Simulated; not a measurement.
# CH₄FGaGeO: inputs that go wrong

Aim: try 3 inputs for CH₄FGaGeO as typed, read how each ends, and find what has to change.

Method: the settings change from run to run; program: unnamed code, Gaussian basis.

**1. The relaxed structure**

The structure was relaxed beforehand with PBE0-D4 in a triple-zeta def2 set.

9 atoms, charge 0, spin multiplicity 1.

Atoms are counted from 1 here; the program's logs count them from 0.

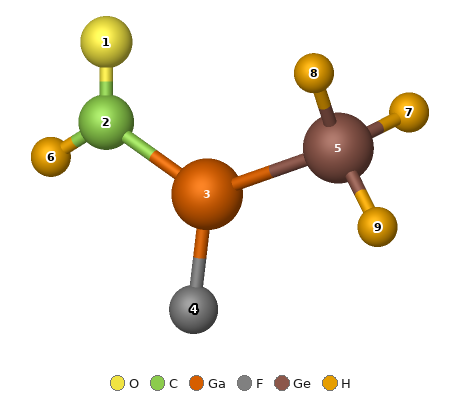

The geometry (oxygen yellow, carbon green, gallium orange, fluorine grey, germanium brown, hydrogen amber); atoms are numbered from 1 in the order of the file.

Coordinates:

```
O    -1.14703    2.36775    0.80056
C    -1.05656    1.37086    1.46605
Ga   -0.17589   -0.30153    0.69552
F    -0.23174   -1.64203    1.84615
Ge    0.85937   -0.72308   -1.47329
H    -1.45941    1.35971    2.50691
H    -0.24267   -0.94985   -2.52112
H     1.69988    0.48680   -1.90769
H     1.75407   -1.96863   -1.41309
```

**2. Attempt 1**

in.yaml

```yaml
crystal:
  periodic: [false, false, false]
  atoms:
    - {symbol: O, position_ang: [-1.076525, 2.478486, 0.800455]}
    - {symbol: C, position_ang: [-0.891451, 1.388150, 1.445790]}
    - {symbol: Ga, position_ang: [-0.142731, -0.479772, 0.768425]}
    - {symbol: F, position_ang: [-0.324071, -1.745222, 1.820684]}
    - {symbol: Ge, position_ang: [0.775043, -1.047615, -1.320575]}
    - {symbol: H, position_ang: [-1.356337, 1.675048, 2.350835]}
    - {symbol: H, position_ang: [-0.263484, -1.034618, -2.515012]}
    - {symbol: H, position_ang: [2.035018, 0.575349, -2.101277]}
    - {symbol: H, position_ang: [1.692454, -2.168449, -1.305022]}
basis:
  gaussian: {orbitals: aug-cc-pVDZ, fitting: {mean_field: def2-universal-jkfit}}
hamiltonian: {xc: {name: B2PLYP}, dispersion: d2}
scf: {lower_state_search: full}
output: {forces: true}
```

On the command line:

```sh
dft run in.yaml --threads 4 --pin off --events-out ev --progress --plain --max-ram 10444MiB
```

Log:

```text
Error: YAML parse error: error: line 15 column 47: hamiltonian.dispersion: `d2` is not `none`, `rvv10`, `d3bj`, `d3bjatm`, `d4` or a map `{method: …, s8: …, a1: …, a2_bohr: …}` (numbers without units, a2 in bohr) or `{method: …, functional: …}`
  --> <input>:15:47
   |
13 | basis:
14 |   gaussian: {orbitals: aug-cc-pVDZ, fitting: {mean_field: def2-universal-jkfit}}
15 | hamiltonian: {xc: {name: B2PLYP}, dispersion: d2}
   |                                               ^ hamiltonian.dispersion: `d2` is not `none`, `rvv10`, `d3bj`, `d3bjatm`, `d4` or a map `{method: …, s8: …, a1: …, a2_bohr: …}` (numbers without units, a2 in bohr) or `{method: …, functional: …}`
16 | scf: {lower_state_search: full}
17 | output: {forces: true}
   |
```

Wall time 0.05 s (4 threads of AMD EPYC 9R45, shared host).

What is wrong: The program refused the input. d2 isn't among the dispersion terms that the program offers. Its coordinates are also moved off the relaxed structure (shortest distance 1.06 Å, against 1.12 Å), and have to be restored too. Fix: name d3bj, d3bjatm, d4 or rvv10, or leave the key out.

**3. Attempt 2**

in.yaml

```yaml
crystal:
  periodic: [false, false, false]
  atoms:
    - {symbol: O, position_ang: [-0.802922, 1.420648, 0.480337]}
    - {symbol: C, position_ang: [-0.633936, 0.822514, 1.026237]}
    - {symbol: Ga, position_ang: [-0.105535, -0.180921, 0.486863]}
    - {symbol: F, position_ang: [-0.139042, -1.149424, 1.107689]}
    - {symbol: Ge, position_ang: [0.601557, -0.433848, -1.031306]}
    - {symbol: H, position_ang: [-0.875649, 0.815828, 1.754840]}
    - {symbol: H, position_ang: [-0.145603, -0.569910, -1.764785]}
    - {symbol: H, position_ang: [1.189918, 0.340762, -1.335383]}
    - {symbol: H, position_ang: [1.227847, -1.181180, -0.989164]}
basis:
  gaussian: {orbitals: def2-TZVP}
hamiltonian: {xc: {name: wPBEh}}
accuracy: high
output: {forces: true}
```

The command is unchanged.

Log, cut to the lines that bear on the results:

```text
Functional definition: wPBEh
  name "wPBEh"
  cite "Heyd, Scuseria & Ernzerhof, J. Chem. Phys. 118, 8207 (2003) doi:10.1063/1.1564060"
  cite "Krukau, Vydrov, Izmaylov & Scuseria, J. Chem. Phys. 125, 224106 (2006) doi:10.1063/1.2404663"
  cite "Heyd & Scuseria, J. Chem. Phys. 120, 7274 (2004) doi:10.1063/1.1668634"
  cite "Ernzerhof & Perdew, J. Chem. Phys. 109, 3313 (1998) doi:10.1063/1.476928"
  cite "Perdew, Burke & Ernzerhof, Phys. Rev. Lett. 77, 3865 (1996) doi:10.1103/PhysRevLett.77.3865"
  parent pbe
[...]
3584 factors; integrals over basis functions are off by at most 4.6e-9 eV
99 factors; integrals over basis functions are off by at most 1.7e-9 eV
[...]
mean field -114665.39497752 eV, -4213.8755424276 hartree, gradient 9.1e-8 eV, S^2 0.000000; 0 other end points of the search recorded, 0 dependent functions left out
[...]
reference -114665.39498112 eV, -4213.8755425601 hartree; 45, 45 occupied and 168, 168 virtual orbitals, 3584 factors
Total energy: -114665.39498112 eV, -4213.8755425601 hartree
Atom 0 at    -0.802922     1.420648     0.480337 Å, force   -32.864937    98.760757   -86.622286 eV/Å
Atom 1 at    -0.633936     0.822514     1.026237 Å, force    16.397489   -40.158981    83.098189 eV/Å
Atom 2 at    -0.105535    -0.180921     0.486863 Å, force    21.327279    42.807591   -58.548716 eV/Å
Atom 3 at    -0.139042    -1.149424     1.107689 Å, force    -5.522587   -96.128594    61.376776 eV/Å
Atom 4 at     0.601557    -0.433848    -1.031306 Å, force   -11.049258     5.277182    -2.826381 eV/Å
Atom 5 at    -0.875649     0.815828     1.754840 Å, force   -12.365744    -1.084710    30.710038 eV/Å
Atom 6 at    -0.145603    -0.569910    -1.764785 Å, force   -18.398557    -3.783525   -19.143468 eV/Å
Atom 7 at     1.189918     0.340762    -1.335383 Å, force    18.044904    24.505447    -9.832618 eV/Å
Atom 8 at     1.227847    -1.181180    -0.989164 Å, force    24.431410   -30.195167     1.788465 eV/Å
Dipole moment:    -0.336196     0.059143     0.208484 e Å
```

Wall time 7 s (4 threads of AMD EPYC 9R45, shared host); peak memory 1.5 GiB.

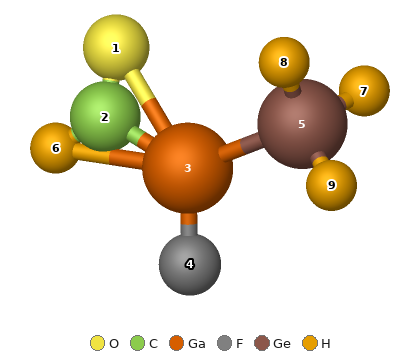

The geometry of this input.

What is wrong: It ended without an error, which proves nothing about the input. The geometry is squeezed well below its size. The shortest distance is 0.77 Å (C2–H6), against 1.12 Å in the relaxed molecule. Its energy is no property of the relaxed molecule. Cure: use the relaxed coordinates.

**4. Attempt 3**

in.yaml

```yaml
crystal:
  periodic: [false, false, false]
  atoms:
    - {symbol: O, position_ang: [-1.147031, 2.367747, 0.800561]}
    - {symbol: C, position_ang: [-1.056560, 1.370857, 1.466053]}
    - {symbol: Ga, position_ang: [-0.175891, -0.301534, 0.695518]}
    - {symbol: F, position_ang: [-0.231737, -1.642034, 1.846149]}
    - {symbol: Ge, position_ang: [0.859367, -0.723081, -1.473294]}
    - {symbol: H, position_ang: [-1.459415, 1.359714, 2.506915]}
    - {symbol: H, position_ang: [-0.242672, -0.949849, -2.521121]}
    - {symbol: H, position_ang: [1.699883, 0.486803, -1.907689]}
    - {symbol: H, position_ang: [1.754067, -1.968633, -1.413091]}
basis:
  gaussian: {orbitals: STO-3G, final_grid: {core_spheres: 1, valence_spheres: 1, degree: 5}}
magnetization: {spin_polarized: true, initial_magnetization: 2}
hamiltonian: {xc: {name: PBE}}
accuracy: high
```

Same command.

Log, cut to the lines that bear on the results:

```text
Functional definition: PBE
  name "PBE"
  cite "Perdew, Burke & Ernzerhof, Phys. Rev. Lett. 77, 3865 (1996) doi:10.1103/PhysRevLett.77.3865"
  parent pbe
[...]
917 factors; integrals over basis functions are off by at most 3.7e-8 eV
[...]
mean field -113367.22312854 eV, -4166.1686069100 hartree, gradient 9.0e-8 eV, S^2 2.006930; 24 other end points of the search recorded, 0 dependent functions left out
reference -113367.22313073 eV, -4166.1686069905 hartree; 46, 44 occupied and 9, 11 virtual orbitals, 917 factors
Total energy: -113367.22313073 eV, -4166.1686069905 hartree
```

It took 1.8 s on 4 threads of AMD EPYC 9R45, shared host.

**Diagnosis.** The run converged, but a converged run isn't a right one. The integration grid is far too coarse. The minimal basis stays a large error of its own. It also asks for charge 0 and multiplicity 3, another species or state than the molecule above. Its energy carries the error of the grid. Fix: drop final_grid and take the default grid, and set charge and spin to those of the species named.

**5. Summary**

```csv
attempt,level,ended,cause,time
1,B2PLYP/aug-cc-pVDZ,refused,d2 isn't among the dispersion terms that the program offers,0.05 s
2,wPBEh/def2-TZVP,converged,the geometry is squeezed well below its size,7 s
3,PBE/STO-3G,converged,the integration grid is far too coarse,1.8 s
```

1 refused, 2 converged. A refusal costs next to no computing time. The dangerous case is the input that converges on a wrong geometry, charge, spin, basis or grid: often only a look at the input shows it.
